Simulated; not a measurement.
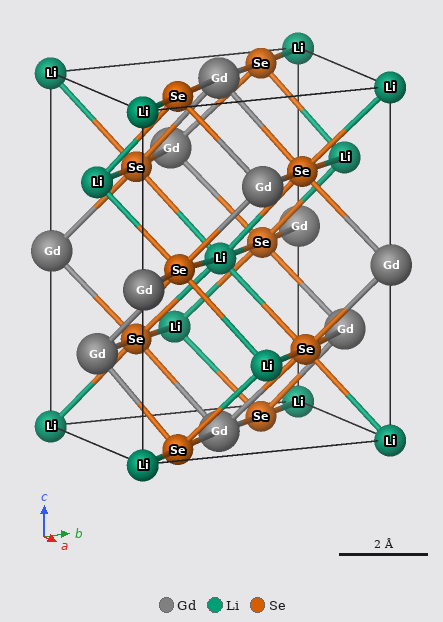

Fig. 1: The input geometry (ball-and-stick view of the cell of the calculation, seen slightly off an axis). An atom can appear more than once, as a periodic image. Near neighbours in the periodic cell (some may lie outside the picture): Gd has 6 Se at 2.75 to 3.02 Å; Li has 6 Se at 2.76 to 3.06 Å; Se has 3 Gd at 2.75 to 3.02 Å and 3 Li at 2.76 to 3.06 Å.

# Run report: LiGdSe₂, geometry relaxation (part 1 of 3)

System: LiGdSe₂ (16 atoms in the cell).
Method: DFT PBE, scalar-relativistic, plane waves, PAW, spin-polarised.

The structure derives from a Materials Project entry. It belongs to a series of runs on one base structure; here: the perfect supercell shaken and relaxed. Figures and captions count atoms from 1; the log counts them from 0 in places.

## Input file
```yaml
crystal:
  lattice:
    - [2.8710028085, -2.8710028085, -5.8494794802]
    - [2.8710028085, -2.8710028085, 5.8494794802]
    - [-5.742005617, -5.742005617, 0.0]
  atoms:
    - { symbol: Gd, position: [0.0004166146, 0.003537635, 0.4942767352], spin: 7.59 }
    - { symbol: Gd, position: [0.4945614105, 0.4955749177, 1.0036401501], spin: 7.59 }
    - { symbol: Gd, position: [0.4995673177, 0.0021124446, 0.2581072101], spin: 7.59 }
    - { symbol: Gd, position: [-0.01338101, 0.4894869136, 0.7504919604], spin: 7.59 }
    - { symbol: Li, position: [0.5106718778, 0.4947804563, 0.4944911492] }
    - { symbol: Li, position: [-0.0012881938, -0.0001096068, 0.9971735722] }
    - { symbol: Li, position: [-0.0094662905, 0.5035775523, 0.2433693213] }
    - { symbol: Li, position: [0.5115809958, -0.0032952664, 0.7453741021] }
    - { symbol: Se, position: [0.7570886603, 0.238619425, 0.5085249397] }
    - { symbol: Se, position: [0.2525804314, 0.7553343684, 1.0006825996] }
    - { symbol: Se, position: [0.7377517752, 0.2388032523, -0.0034373443] }
    - { symbol: Se, position: [0.2550619242, 0.7596655378, 0.4932006345] }
    - { symbol: Se, position: [0.7504040023, 0.7508716817, 0.2454889786] }
    - { symbol: Se, position: [0.2468262187, 0.2542233718, 0.7422049066] }
    - { symbol: Se, position: [0.2505192485, 0.251546142, 0.2551593498] }
    - { symbol: Se, position: [0.7513732168, 0.7368542869, 0.750420035] }
basis:
  ecutwfc: 420
  xc_grid: 2
kpoints:
  mp_grid: { grid: [2, 2, 2], shift: [0.5, 0.5, 0.5] }
hamiltonian:
  xc: pbe
scf:
  occupations: { method: gaussian, width: 0.02 }
  lower_state_search: "off"
output:
  forces: true
  stress: false
  eigenvalues: true
  populations: true
  hubbard: { sites: [{ species: Gd, l: f }] }
magnetization:
  spin_polarized: true
relax:
  adjacent_minimum: "off"
  f_tol: 0.03
  max_steps: 25
```

Machine: 8 threads of Arm Neoverse V2, 24 GiB of memory available, shared host.

Launched with:
```bash
dft run input.yaml --threads 8 --pin off --max-ram 14336MiB --backend cpu --events-out ev --progress --plain --runs-dir out
```

## What the program printed
```
Gd: projections on atomic orbitals take those of the free atom [Kr 4d10] 4f7 5s2 5p6 5d1 6s2, of charge +0.00 (hamiltonian.pseudopotentials.projection_atoms); the dataset's partial waves leave at most 2.5e-4 of an orbital's norm unspanned inside its sphere
Engine: dft, aarch64-unknown-linux-gnu
Pseudopotentials: kind: paw
Pseudopotential: Gd, paw, valence charge 18, recommended cutoff 420 eV (normal), Gd.paw
Pseudopotential: Li, paw, valence charge 3, recommended cutoff 420 eV (normal), Li.paw
Pseudopotential: Se, paw, valence charge 16, recommended cutoff 420 eV (normal), Se.paw
Functional definition: PBE
  parameter kappa = 0.804
  parameter beta = 0.06672455060314922
  exchange = pbe_x(kappa = kappa, mu = beta*pi^2/3)
  correlation = pbe_c(beta = beta)
Crystal: 16 atoms, lattice volume = 385.722 Å³
Basis set: ecut = 420 eV, 7537 PW (Γ), exchange–correlation on 96×96×120 points (8 copies of the dense FFT grid, shifted against one another)
Bands: 146, of which v1, the nominal top of the filled ones, is band 106 counted from 1 (105 counted from 0)
Symmetry: 1 space group operations
Space group: P1 (ITA 1), of the structure as read, at distance tolerance 7.3e-5 Å
Magnetic group: BNS 1.1 (UNI 1), of the structure as read, at distance tolerance 7.3e-5 Å
k-points: 4 of 8 (time reversal used)
Non-local potential: Gd, projectors of the file, l = 0: 3, l = 1: 2, l = 2: 2, l = 3: 3
Non-local potential: Li, projectors of the file, l = 0: 3, l = 1: 2, l = 2: 1
Non-local potential: Se, projectors of the file, l = 0: 2, l = 1: 2, l = 2: 3, l = 3: 1
PAW form: soft (Blöchl's): semilocal exchange-correlation on the pseudo side does not see the compensation charge
PAW one-centre angular grid: Gd, 590 points (default); XC on 64 Gauss nodes
PAW one-centre angular grid: Li, 110 points (default); XC on 64 Gauss nodes
PAW one-centre angular grid: Se, 590 points (default); XC on 64 Gauss nodes
Initial density: superposition of atomic densities (chi_scale 0.1, normalization cell, long waves kept (reshape's long-wave potential 0.01 eV rms))
Starting moments: Σ|m| = 30.36 μB on 4 of 16 sites
Initial wavefunctions: pseudopotential atomic-orbital guess
Functional: x = pbe(κ = 0.804, μ = 0.2195149727645171), c = pbe(β = 0.06672455060314922)
SCF iter   1: F=—  HF=-81991.185324 eV  |F-HF|=—  |Δ(HF+E_count)|=         —  Δρ=4.98e-1 (↑1.60e-1 ↓4.98e-1)  dr2=2.02e3  dr2_m=1.22e2  M=4.869 μB ∫|m|=4.928 μB  β_m=0.02  ethr=3.10e-3  ⟨swp⟩=6.0  Hψ=4199  notcnv=0  defer=12
Mixer restart at iter 1: flushing history
preconditioner: auto → Kerker (q_TF=auto, 2.469 Å⁻¹)  [metal: Δε(μ)=0.013 eV  Ē_g=9.811 eV  σ=0.020 eV  W_gap=0.36  n_scr=96 (ndim 8)  ℏωp=19.3 eV  f_vac=0.000  D(μ)=26.47/eV (n_scr^D=274)]
spin=Collinear: Kerker preconditioning applied to the charge; magnetization (m = ρ↑ − ρ↓) channel mixes plain (no charge-response kernel on spin).
SCF iter   2: F=—  HF=-81941.161777 eV  |F-HF|=—  |Δ(HF+E_count)|=    5.00e1  Δρ=3.61e-1 (↑1.47e-1 ↓3.61e-1)  dr2=1.25e3  dr2_m=5.53e1  M=9.000 μB ∫|m|=9.040 μB  β_m=0.03  ethr=3.10e-3  ⟨swp⟩=3.4  Hψ=2025  notcnv=0  defer=189
Mixer restart at iter 2: flushing history
SCF iter   3: F=—  HF=-81921.241793 eV  |F-HF|=—  |Δ(HF+E_count)|=    1.99e1  Δρ=1.32e-1 (↑1.32e-1 ↓1.09e-1)  dr2=4.35e1  dr2_m=4.78e1  M=26.763 μB ∫|m|=26.836 μB  β_m=0.29  ethr=3.10e-3  ⟨swp⟩=3.5  Hψ=2078  notcnv=0  defer=188
Mixer restart at iter 3: flushing history
SCF iter   4: F=—  HF=-81923.050490 eV  |F-HF|=—  |Δ(HF+E_count)|=    1.81e0  Δρ=1.31e-1 (↑9.49e-2 ↓1.31e-1)  dr2=6.68e0  dr2_m=4.44e1  M=28.000 μB ∫|m|=28.930 μB  β_m=0.15  ethr=3.10e-3  ⟨swp⟩=4.5  Hψ=2065  notcnv=0  defer=178
Mixer restart at iter 4: flushing history
SCF iter   5: F=—  HF=-81922.315806 eV  |F-HF|=—  |Δ(HF+E_count)|=   7.35e-1  Δρ=1.13e-1 (↑8.20e-2 ↓1.13e-1)  dr2=5.90e0  dr2_m=3.30e1  M=28.000 μB ∫|m|=28.729 μB  β_m=0.24  ethr=3.10e-3  ⟨swp⟩=2.0  Hψ=1289  notcnv=0  defer=178
Mixer restart at iter 5: flushing history
SCF iter   6: F=—  HF=-81921.138920 eV  |F-HF|=—  |Δ(HF+E_count)|=    1.18e0  Δρ=8.86e-2 (↑6.32e-2 ↓8.86e-2)  dr2=4.94e0  dr2_m=1.97e1  M=28.000 μB ∫|m|=28.458 μB  β_m=0.40  ethr=2.78e-3  ⟨swp⟩=2.5  Hψ=1247  notcnv=0  defer=178
Mixer restart at iter 6: flushing history
SCF iter   7: F=—  HF=-81919.630245 eV  |F-HF|=—  |Δ(HF+E_count)|=    1.51e0  Δρ=5.68e-2 (↑3.91e-2 ↓5.68e-2)  dr2=3.85e0  dr2_m=7.62e0  M=28.000 μB ∫|m|=28.193 μB  β_m=0.66  ethr=2.33e-3  ⟨swp⟩=2.5  Hψ=1694  notcnv=0  defer=178
Mixer restart at iter 7: flushing history
SCF iter   8: F=—  HF=-81919.029695 eV  |F-HF|=—  |Δ(HF+E_count)|=   6.01e-1  Δρ=2.55e-2 (↑1.61e-2 ↓2.55e-2)  dr2=2.75e0  dr2_m=1.14e0  M=28.000 μB ∫|m|=28.051 μB  β_m=0.30  ethr=1.81e-3  ⟨swp⟩=2.5  Hψ=1625  notcnv=0  defer=178
Mixer restart at iter 8: flushing history
spin-set hold released at iteration 8 (site moments contracting): the magnetisation degrees of freedom join the quasi-Newton model from the next iteration; the mixer history was flushed
SCF iter   9: F=—  HF=-81922.913145 eV  |F-HF|=—  |Δ(HF+E_count)|=    3.88e0  Δρ=2.12e-2 (↑1.26e-2 ↓2.12e-2)  dr2=1.46e0  dr2_m=7.75e-1  M=28.000 μB ∫|m|=28.081 μB  β_m=0.65  ethr=1.30e-3  ⟨swp⟩=2.1  Hψ=1513  notcnv=0  defer=178
SCF iter  10: F=—  HF=-81927.168140 eV  |F-HF|=—  |Δ(HF+E_count)|=    4.25e0  Δρ=3.69e-3 (↑3.69e-3 ↓3.19e-3)  dr2=1.90e-1  dr2_m=2.96e-3  M=28.000 μB ∫|m|=28.223 μB  β_m=0.69  ethr=6.90e-4  ⟨swp⟩=3.0  Hψ=1758  notcnv=0  defer=178
SCF iter  11: F=—  HF=-81927.168200 eV  |F-HF|=—  |Δ(HF+E_count)|=   6.03e-5  Δρ=2.26e-3 (↑1.67e-3 ↓2.26e-3)  dr2=8.09e-2  dr2_m=6.20e-4  M=28.000 μB ∫|m|=28.169 μB  β_m=0.60  ethr=8.97e-5  ⟨swp⟩=4.0  Hψ=1998  notcnv=0  defer=178
SCF iter  12: F=—  HF=-81927.141123 eV  |F-HF|=—  |Δ(HF+E_count)|=   2.71e-2  Δρ=1.14e-3 (↑8.37e-4 ↓1.14e-3)  dr2=2.64e-2  dr2_m=2.26e-4  M=28.000 μB ∫|m|=28.183 μB  β_m=0.72  ethr=3.81e-5  ⟨swp⟩=3.8  Hψ=1767  notcnv=0  defer=178
SCF iter  13: F=—  HF=-81927.140636 eV  |F-HF|=—  |Δ(HF+E_count)|=   4.87e-4  Δρ=6.07e-4 (↑3.50e-4 ↓6.07e-4)  dr2=8.53e-3  dr2_m=2.02e-4  M=28.000 μB ∫|m|=28.163 μB  β_m=0.86  ethr=1.25e-5  ⟨swp⟩=2.1  Hψ=1785  notcnv=0  defer=178
SCF iter  14: F=—  HF=-81927.141515 eV  |F-HF|=—  |Δ(HF+E_count)|=   8.78e-4  Δρ=3.32e-4 (↑2.83e-4 ↓3.32e-4)  dr2=2.69e-3  dr2_m=1.02e-5  M=28.000 μB ∫|m|=28.167 μB  β_m=0.76  ethr=4.02e-6  ⟨swp⟩=2.5  Hψ=1773  notcnv=0  defer=178
SCF iter  15: F=—  HF=-81927.140809 eV  |F-HF|=—  |Δ(HF+E_count)|=   7.06e-4  Δρ=1.87e-4 (↑1.51e-4 ↓1.87e-4)  dr2=1.03e-3  dr2_m=5.09e-6  M=28.000 μB ∫|m|=28.157 μB  β_m=0.67  ethr=1.27e-6  ⟨swp⟩=2.5  Hψ=1624  notcnv=0  defer=178
SCF iter  16: F=—  HF=-81927.140598 eV  |F-HF|=—  |Δ(HF+E_count)|=   2.11e-4  Δρ=7.11e-5 (↑5.43e-5 ↓7.11e-5)  dr2=1.54e-4  dr2_m=2.22e-6  M=28.000 μB ∫|m|=28.162 μB  β_m=0.72  ethr=4.84e-7  ⟨swp⟩=2.0  Hψ=1585  notcnv=0  defer=178
SCF iter  17: F=—  HF=-81927.140592 eV  |F-HF|=—  |Δ(HF+E_count)|=   6.17e-6  Δρ=3.52e-5 (↑3.09e-5 ↓3.52e-5)  dr2=3.60e-5  dr2_m=2.22e-7  M=28.000 μB ∫|m|=28.163 μB  β_m=0.85  ethr=7.28e-8  ⟨swp⟩=2.0  Hψ=1798  notcnv=0  defer=178
SCF iter  18: F=-81927.140583 eV  HF=-81927.140588 eV  |F-HF|=4.64e-6  |Δ(HF+E_count)|=   4.48e-6  Δρ=2.24e-5 (↑1.61e-5 ↓2.24e-5)  dr2=1.02e-5  dr2_m=1.27e-7  M=28.000 μB ∫|m|=28.164 μB  ethr=1.06e-8  ⟨swp⟩=12.5  Hψ=5764  notcnv=0
SCF 1 converged in 18 iterations: F = -81927.140583 eV  dr2 = 1.02e-5
  greatest PAW one-centre occupation: 1.000 electrons in one spin orbital (limit 2), on the Se atom at site 8 (counted from 0), in its partial waves of l = 2
relax step   1: F+E_penalty+E_count = -81927.14058308 eV  Δ(F+E_penalty+E_count) = +0.000e0 eV  max|allowed force component| = 7.604e-1 eV/Å  Δτ_max = 0.0000 Å  (18 SCF iters, dr2 threshold 2.25e-5 eV, accepted)
Initial density: handed on by an earlier stage of this run
Starting moments: Σ|m| = 30.36 μB on 4 of 16 sites; this step starts from the density that it was given
Initial wavefunctions: those handed on with the density
iter 1 solved again at ethr=3.62e-4 eV; its pass at ethr=3.10e-3 eV (dr2=7.67e-1 eV) is discarded
SCF iter   1: F=—  HF=-81921.563229 eV  |F-HF|=—  |Δ(HF+E_count)|=         —  Δρ=6.52e-2 (↑6.15e-2 ↓6.52e-2)  dr2=7.66e-1  dr2_m=1.40e1  M=28.000 μB ∫|m|=28.175 μB  β_m=0.30  ethr=3.62e-4  ⟨swp⟩=1.2  Hψ=4696  notcnv=0  defer=165
preconditioner: auto → Resta (q_TF=auto, 2.469 Å⁻¹)  ε∞=6.6  [insulator: Δε(μ)=1.340 eV  Ē_g=7.650 eV  σ=0.020 eV  W_gap=1.00  n_scr=96 (ndim 8)  ℏωp=18.1 eV  f_vac=0.004  D(μ)=0.00/eV (n_scr^D=0)  ε∞_Penn≈6.6]
spin=Collinear: Resta preconditioning applied to the charge; magnetization (m = ρ↑ − ρ↓) channel mixes plain (no charge-response kernel on spin).
SCF iter   2: F=—  HF=-81924.138324 eV  |F-HF|=—  |Δ(HF+E_count)|=    2.58e0  Δρ=4.74e-2 (↑4.42e-2 ↓4.74e-2)  dr2=3.51e-1  dr2_m=7.33e0  M=28.000 μB ∫|m|=28.166 μB  β_m=0.65  ethr=3.61e-4  ⟨swp⟩=2.5  Hψ=1648  notcnv=0  defer=165
SCF iter   3: F=—  HF=-81926.977240 eV  |F-HF|=—  |Δ(HF+E_count)|=    2.84e0  Δρ=1.84e-3 (↑1.17e-3 ↓1.84e-3)  dr2=3.63e-2  dr2_m=1.81e-3  M=28.000 μB ∫|m|=28.171 μB  β_m=0.66  ethr=1.66e-4  ⟨swp⟩=3.5  Hψ=1959  notcnv=0  defer=175
SCF iter   4: F=—  HF=-81926.970437 eV  |F-HF|=—  |Δ(HF+E_count)|=   6.80e-3  Δρ=1.41e-3 (↑7.38e-4 ↓1.41e-3)  dr2=2.05e-2  dr2_m=7.79e-4  M=28.000 μB ∫|m|=28.146 μB  β_m=0.57  ethr=1.71e-5  ⟨swp⟩=3.5  Hψ=2046  notcnv=0  defer=178
SCF iter   5: F=—  HF=-81926.964535 eV  |F-HF|=—  |Δ(HF+E_count)|=   5.90e-3  Δρ=2.23e-4 (↑1.95e-4 ↓2.23e-4)  dr2=5.42e-4  dr2_m=6.40e-5  M=28.000 μB ∫|m|=28.157 μB  β_m=0.73  ethr=9.67e-6  ⟨swp⟩=3.0  Hψ=1841  notcnv=0  defer=178
SCF iter   6: F=—  HF=-81926.964680 eV  |F-HF|=—  |Δ(HF+E_count)|=   1.45e-4  Δρ=9.88e-5 (↑7.67e-5 ↓9.88e-5)  dr2=1.59e-4  dr2_m=3.51e-6  M=28.000 μB ∫|m|=28.158 μB  β_m=0.73  ethr=2.56e-7  ⟨swp⟩=2.0  Hψ=2087  notcnv=0  defer=178
SCF iter   7: F=—  HF=-81926.964697 eV  |F-HF|=—  |Δ(HF+E_count)|=   1.70e-5  Δρ=7.63e-5 (↑4.99e-5 ↓7.63e-5)  dr2=8.55e-5  dr2_m=1.41e-6  M=28.000 μB ∫|m|=28.157 μB  β_m=0.63  ethr=7.48e-8  ⟨swp⟩=2.4  Hψ=1730  notcnv=0  defer=178
SCF iter   8: F=-81926.964684 eV  HF=-81926.964685 eV  |F-HF|=7.12e-7  |Δ(HF+E_count)|=   1.24e-5  Δρ=2.09e-5 (↑1.93e-5 ↓2.09e-5)  dr2=1.18e-5  dr2_m=9.84e-8  M=28.000 μB ∫|m|=28.158 μB  ethr=1.70e-8  ⟨swp⟩=11.2  Hψ=5483  notcnv=0
SCF 2 converged in 8 iterations: F = -81926.964684 eV  dr2 = 1.18e-5
  greatest PAW one-centre occupation: 1.000 electrons in one spin orbital (limit 2), on the Se atom at site 9 (counted from 0), in its partial waves of l = 2
relax step   2: F+E_penalty+E_count = -81926.96468386 eV  Δ(F+E_penalty+E_count) = +1.759e-1 eV  max|allowed force component| = 1.235e0 eV/Å  Δτ_max = 0.1949 Å  (8 SCF iters, dr2 threshold 3.61e-5 eV, rejected (line search))
```

The PBE relaxation behind this (16 atoms in its input) needed 42 s of wall time on 8 threads of Arm Neoverse V2. The machine was shared with other jobs. The program was a development build.
